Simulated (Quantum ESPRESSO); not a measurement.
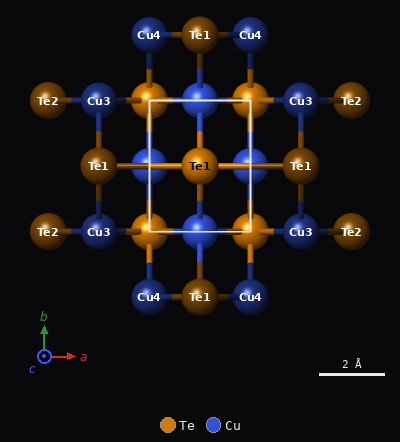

*The structure (ball-and-stick view of the cell of the calculation, along the c axis; neighbours outside the cell are drawn fainter; atoms are numbered from 1 in the order of the input). An atom can appear more than once, as a periodic image.*

# Run report: CuTe, band-structure run (part 1 of 3)

The run: band-structure run of CuTe (4 atoms in the cell). Method and program: Kohn-Sham DFT of a periodic cell, PBEsol, GBRV 1.5 PBEsol, no spin polarisation (Quantum ESPRESSO 7.5).

The structure derives from an entry of the Crystallography Open Database.

**Output**
```
This program is part of the open-source Quantum ESPRESSO suite
     for quantum simulation of materials; please cite
         "P. Giannozzi et al., J. Phys.:Condens. Matter 21 395502 (2009);
         "P. Giannozzi et al., J. Phys.:Condens. Matter 29 465901 (2017);
         "P. Giannozzi et al., J. Chem. Phys. 152 154105 (2020);
          URL
     in publications or presentations arising from this work. More details at

     Message from routine setup:
     using ibrav=0 with symmetry is DISCOURAGED, use correct ibrav instead

     K-points division:     npool     =       2
     Subspace diagonalization in iterative solution of the eigenvalue problem:
     a serial algorithm will be used

     G-vector sticks info
     --------------------
     sticks:   dense  smooth     PW     G-vecs:    dense   smooth      PW
     Sum        1637     833    243                97049    34307    5569

     Using Slab Decomposition

     bravais-lattice index     =            0
     lattice parameter (alat)  =       8.0000  a.u.
     unit-cell volume          =     606.0259 (a.u.)^3
     number of atoms/cell      =            4
     number of atomic types    =            2
     number of electrons       =        50.00
     number of Kohn-Sham states=           34
     kinetic-energy cutoff     =      56.0000  Ry
     charge density cutoff     =     448.0000  Ry
     scf convergence threshold =      8.0E-10
     mixing beta               =       0.5000
     number of iterations used =            8  plain     mixing
     Exchange-correlation= SLA  PW   PSX  PSC
                           (   1   4  10   8   0   0   0)

     celldm(1)=   8.000000  celldm(2)=   0.000000  celldm(3)=   0.000000
     celldm(4)=   0.000000  celldm(5)=   0.000000  celldm(6)=   0.000000

     crystal axes: (cart. coord. in units of alat)
               a(1) = (   0.745261   0.000000   0.000000 )
               a(2) = (   0.000000   0.966595   0.000000 )
               a(3) = (   0.000000   0.000000   1.643117 )

     reciprocal axes: (cart. coord. in units 2 pi/alat)
               b(1) = (  1.341812  0.000000  0.000000 )
               b(2) = (  0.000000  1.034560  0.000000 )
               b(3) = (  0.000000  0.000000  0.608599 )

     PseudoPot. # 1 for Te read from file:
     te_pbesol_v1.uspp.F.UPF
     Pseudo is Ultrasoft + core correction, Zval =  6.0
     Generated by new atomic code, or converted to UPF format
     Using radial grid of  891 points,  5 beta functions with:
                l(1) =   0
                l(2) =   0
                l(3) =   1
                l(4) =   1
                l(5) =   2
     Q(r) pseudized with  6 coefficients,  rinner =    1.800   1.800   1.800
                                                       1.800   1.800

     PseudoPot. # 2 for Cu read from file:
     cu_pbesol_v1.2.uspp.F.UPF
     Pseudo is Ultrasoft + core correction, Zval = 19.0
     Generated by new atomic code, or converted to UPF format
     Using radial grid of  867 points,  6 beta functions with:
                l(1) =   0
                l(2) =   0
                l(3) =   1
                l(4) =   1
                l(5) =   2
                l(6) =   2
     Q(r) pseudized with  8 coefficients,  rinner =    1.150   1.150   1.150
                                                       1.150   1.150

     atomic species   valence    mass     pseudopotential
     Te                6.00   127.60000     Te( 1.00)
     Cu               19.00    63.54600     Cu( 1.00)

      8 Sym. Ops., with inversion, found ( 4 have fractional translation)

   Cartesian axes

     site n.     atom                  positions (alat units)
         1        Te     tau(   1) = (   0.3726304   0.4832975   1.2794951  )
         2        Te     tau(   2) = (   0.0000000   0.0000000   0.3636218  )
         3        Cu     tau(   3) = (   0.3726304   0.0000000   0.8992779  )
         4        Cu     tau(   4) = (   0.0000000   0.4832975   0.7438390  )

     number of k points=    60  Fermi-Dirac smearing, width (Ry)=  0.0037
                       cart. coord. in units 2pi/alat
        k(    1) = (   0.0000000   0.0000000   0.0000000), wk =   0.0089286
        k(    2) = (   0.0000000   0.0000000   0.1521499), wk =   0.0178571
        k(    3) = (   0.0000000   0.0000000  -0.3042997), wk =   0.0089286
        k(    4) = (   0.0000000   0.1477942   0.0000000), wk =   0.0178571
        k(    5) = (   0.0000000   0.1477942   0.1521499), wk =   0.0357143
        k(    6) = (   0.0000000   0.1477942  -0.3042997), wk =   0.0178571
        k(    7) = (   0.0000000   0.2955884   0.0000000), wk =   0.0178571
        k(    8) = (   0.0000000   0.2955884   0.1521499), wk =   0.0357143
        k(    9) = (   0.0000000   0.2955884  -0.3042997), wk =   0.0178571
        k(   10) = (   0.0000000   0.4433827   0.0000000), wk =   0.0178571
        k(   11) = (   0.0000000   0.4433827   0.1521499), wk =   0.0357143
        k(   12) = (   0.0000000   0.4433827  -0.3042997), wk =   0.0178571
        k(   13) = (   0.1677265   0.0000000   0.0000000), wk =   0.0178571
        k(   14) = (   0.1677265   0.0000000   0.1521499), wk =   0.0357143
        k(   15) = (   0.1677265   0.0000000  -0.3042997), wk =   0.0178571
        k(   16) = (   0.1677265   0.1477942   0.0000000), wk =   0.0357143
        k(   17) = (   0.1677265   0.1477942   0.1521499), wk =   0.0714286
        k(   18) = (   0.1677265   0.1477942  -0.3042997), wk =   0.0357143
        k(   19) = (   0.1677265   0.2955884   0.0000000), wk =   0.0357143
        k(   20) = (   0.1677265   0.2955884   0.1521499), wk =   0.0714286
        k(   21) = (   0.1677265   0.2955884  -0.3042997), wk =   0.0357143
        k(   22) = (   0.1677265   0.4433827   0.0000000), wk =   0.0357143
        k(   23) = (   0.1677265   0.4433827   0.1521499), wk =   0.0714286
        k(   24) = (   0.1677265   0.4433827  -0.3042997), wk =   0.0357143
        k(   25) = (   0.3354531   0.0000000   0.0000000), wk =   0.0178571
        k(   26) = (   0.3354531   0.0000000   0.1521499), wk =   0.0357143
        k(   27) = (   0.3354531   0.0000000  -0.3042997), wk =   0.0178571
        k(   28) = (   0.3354531   0.1477942   0.0000000), wk =   0.0357143
        k(   29) = (   0.3354531   0.1477942   0.1521499), wk =   0.0714286
        k(   30) = (   0.3354531   0.1477942  -0.3042997), wk =   0.0357143
        k(   31) = (   0.3354531   0.2955884   0.0000000), wk =   0.0357143
        k(   32) = (   0.3354531   0.2955884   0.1521499), wk =   0.0714286
        k(   33) = (   0.3354531   0.2955884  -0.3042997), wk =   0.0357143
        k(   34) = (   0.3354531   0.4433827   0.0000000), wk =   0.0357143
        k(   35) = (   0.3354531   0.4433827   0.1521499), wk =   0.0714286
        k(   36) = (   0.3354531   0.4433827  -0.3042997), wk =   0.0357143
        k(   37) = (   0.5031796   0.0000000   0.0000000), wk =   0.0178571
        k(   38) = (   0.5031796   0.0000000   0.1521499), wk =   0.0357143
        k(   39) = (   0.5031796   0.0000000  -0.3042997), wk =   0.0178571
        k(   40) = (   0.5031796   0.1477942   0.0000000), wk =   0.0357143
        k(   41) = (   0.5031796   0.1477942   0.1521499), wk =   0.0714286
        k(   42) = (   0.5031796   0.1477942  -0.3042997), wk =   0.0357143
        k(   43) = (   0.5031796   0.2955884   0.0000000), wk =   0.0357143
        k(   44) = (   0.5031796   0.2955884   0.1521499), wk =   0.0714286
        k(   45) = (   0.5031796   0.2955884  -0.3042997), wk =   0.0357143
        k(   46) = (   0.5031796   0.4433827   0.0000000), wk =   0.0357143
        k(   47) = (   0.5031796   0.4433827   0.1521499), wk =   0.0714286
        k(   48) = (   0.5031796   0.4433827  -0.3042997), wk =   0.0357143
        k(   49) = (  -0.6709061   0.0000000   0.0000000), wk =   0.0089286
        k(   50) = (  -0.6709061   0.0000000   0.1521499), wk =   0.0178571
        k(   51) = (  -0.6709061   0.0000000  -0.3042997), wk =   0.0089286
        k(   52) = (  -0.6709061   0.1477942   0.0000000), wk =   0.0178571
        k(   53) = (  -0.6709061   0.1477942   0.1521499), wk =   0.0357143
        k(   54) = (  -0.6709061   0.1477942  -0.3042997), wk =   0.0178571
        k(   55) = (  -0.6709061   0.2955884   0.0000000), wk =   0.0178571
        k(   56) = (  -0.6709061   0.2955884   0.1521499), wk =   0.0357143
        k(   57) = (  -0.6709061   0.2955884  -0.3042997), wk =   0.0178571
        k(   58) = (  -0.6709061   0.4433827   0.0000000), wk =   0.0178571
        k(   59) = (  -0.6709061   0.4433827   0.1521499), wk =   0.0357143
        k(   60) = (  -0.6709061   0.4433827  -0.3042997), wk =   0.0178571

     Dense  grid:    97049 G-vectors     FFT dimensions: (  48,  54,  90)

     Smooth grid:    34307 G-vectors     FFT dimensions: (  30,  40,  64)

     Initial potential from superposition of free atoms

     starting charge      47.9996, renormalised to      50.0000
     Starting wfcs are   34 randomized atomic wfcs

     Self-consistent Calculation

     iteration #  1     ecut=    56.00 Ry     beta= 0.50
     Davidson diagonalization with overlap
     ethr =  1.00E-02,  avg # of iterations =  5.4

     total energy              =    -857.84195555 Ry
     estimated scf accuracy    <       4.01732233 Ry

     iteration #  2     ecut=    56.00 Ry     beta= 0.50
     Davidson diagonalization with overlap
     ethr =  8.03E-03,  avg # of iterations =  3.1

     total energy              =    -859.08444648 Ry
     estimated scf accuracy    <       7.31536130 Ry

     iteration #  3     ecut=    56.00 Ry     beta= 0.50
     Davidson diagonalization with overlap
     ethr =  8.03E-03,  avg # of iterations =  2.0

     total energy              =    -859.84518482 Ry
     estimated scf accuracy    <       0.37934094 Ry

     iteration #  4     ecut=    56.00 Ry     beta= 0.50
     Davidson diagonalization with overlap
     ethr =  7.59E-04,  avg # of iterations =  2.5

     total energy              =    -859.88763456 Ry
     estimated scf accuracy    <       0.04927907 Ry

     iteration #  5     ecut=    56.00 Ry     beta= 0.50
     Davidson diagonalization with overlap
     ethr =  9.86E-05,  avg # of iterations =  5.1

     total energy              =    -859.88712382 Ry
     estimated scf accuracy    <       0.08855041 Ry

     iteration #  6     ecut=    56.00 Ry     beta= 0.50
     Davidson diagonalization with overlap
     ethr =  9.86E-05,  avg # of iterations =  2.4

     total energy              =    -859.90778424 Ry
     estimated scf accuracy    <       0.01456226 Ry

     iteration #  7     ecut=    56.00 Ry     beta= 0.50
     Davidson diagonalization with overlap
     ethr =  2.91E-05,  avg # of iterations =  1.3

     total energy              =    -859.90672887 Ry
     estimated scf accuracy    <       0.00652090 Ry

     iteration #  8     ecut=    56.00 Ry     beta= 0.50
     Davidson diagonalization with overlap
     ethr =  1.30E-05,  avg # of iterations =  1.5

     total energy              =    -859.90740267 Ry
     estimated scf accuracy    <       0.00016940 Ry

     iteration #  9     ecut=    56.00 Ry     beta= 0.50
     Davidson diagonalization with overlap
     ethr =  3.39E-07,  avg # of iterations =  4.4

     total energy              =    -859.90734985 Ry
     estimated scf accuracy    <       0.00031853 Ry

     iteration # 10     ecut=    56.00 Ry     beta= 0.50
     Davidson diagonalization with overlap
     ethr =  3.39E-07,  avg # of iterations =  2.1

     total energy              =    -859.90739594 Ry
     estimated scf accuracy    <       0.00000251 Ry

     iteration # 11     ecut=    56.00 Ry     beta= 0.50
     Davidson diagonalization with overlap
     ethr =  5.01E-09,  avg # of iterations =  4.8

     total energy              =    -859.90739314 Ry
     estimated scf accuracy    <       0.00003036 Ry

     iteration # 12     ecut=    56.00 Ry     beta= 0.50
     Davidson diagonalization with overlap
     ethr =  5.01E-09,  avg # of iterations =  4.1

     total energy              =    -859.90739781 Ry
     estimated scf accuracy    <       0.00000093 Ry

     iteration # 13     ecut=    56.00 Ry     beta= 0.50
     Davidson diagonalization with overlap
     ethr =  1.86E-09,  avg # of iterations =  2.6

     total energy              =    -859.90739810 Ry
     estimated scf accuracy    <       0.00000038 Ry

     iteration # 14     ecut=    56.00 Ry     beta= 0.50
     Davidson diagonalization with overlap
     ethr =  7.65E-10,  avg # of iterations =  1.0

     total energy              =    -859.90739810 Ry
     estimated scf accuracy    <       0.00000008 Ry

     iteration # 15     ecut=    56.00 Ry     beta= 0.50
     Davidson diagonalization with overlap
     ethr =  1.69E-10,  avg # of iterations =  2.1

     total energy              =    -859.90739811 Ry
     estimated scf accuracy    <          3.2E-09 Ry

     iteration # 16     ecut=    56.00 Ry     beta= 0.50
     Davidson diagonalization with overlap
     ethr =  6.44E-12,  avg # of iterations =  3.9

     End of self-consistent calculation

          k = 0.0000 0.0000 0.0000 (  4279 PWs)   bands (ev):

  -103.4497-103.4445 -61.0509 -61.0385 -61.0371 -61.0121 -60.9519 -60.9312
    -4.4695  -3.4628   2.0571   4.5525   4.6003   5.4577   5.4788   5.6569
     5.7558   5.8731   6.2404   6.4185   6.4696   6.9177   7.7246   8.9666
    10.1541  10.5307  11.1172  11.9041  12.3260  13.6520  15.7987  16.4817
    17.1011  17.6062

          k = 0.0000 0.0000 0.1521 (  4283 PWs)   bands (ev):

  -103.4497-103.4445 -61.0509 -61.0385 -61.0371 -61.0121 -60.9519 -60.9312
    -4.3554  -3.6437   2.4465   4.3109   4.5435   5.4578   5.4883   5.5808
     5.8699   5.9319   6.2403   6.4177   6.5420   6.9177   7.1264   8.6051
    10.6611  10.8189  11.3857  11.7033  12.9507  13.0747  15.9443  16.7767
    17.5566  17.9073

          k = 0.0000 0.0000-0.3043 (  4268 PWs)   bands (ev):

  -103.4497-103.4445 -61.0509 -61.0385 -61.0371 -61.0121 -60.9519 -60.9312
    -4.1150  -3.9471   3.1177   3.7505   4.4958   5.3982   5.4578   5.6695
     5.8668   6.0711   6.2403   6.4197   6.6483   6.6846   6.9177   8.2622
    10.8634  11.1573  11.4348  11.6651  13.0737  13.6955  16.0764  16.1937
    16.5738  17.1172

          k = 0.0000 0.1478 0.0000 (  4267 PWs)   bands (ev):

  -103.4494-103.4448 -61.0499 -61.0376 -61.0375 -61.0136 -60.9509 -60.9322
    -4.3645  -3.4335   2.2134   4.4029   4.5334   5.0453   5.4551   5.6636
     5.7764   5.9528   6.1208   6.1827   6.3611   6.8535   7.6254   7.9908
    10.6793  11.1307  11.5933  11.9072  12.7596  14.3334  15.9504  17.1149
    17.1849  17.7655

          k = 0.0000 0.1478 0.1521 (  4276 PWs)   bands (ev):

  -103.4494-103.4448 -61.0499 -61.0376 -61.0375 -61.0136 -60.9509 -60.9322
    -4.2565  -3.5971   2.5275   4.1245   4.5533   5.1900   5.4546   5.6068
     5.8692   5.9505   6.1271   6.1826   6.3609   6.8538   7.0090   8.1562
    10.8023  11.1059  11.7284  12.0419  13.0535  14.0472  16.0111  16.3237
    16.8894  17.9953

          k = 0.0000 0.1478-0.3043 (  4290 PWs)   bands (ev):
```

Cost: the PBEsol band structure behind this (4 atoms in its input) took 3.4 min (wall time) on 2 MPI ranks of Arm Neoverse V1. The host was shared with other jobs.
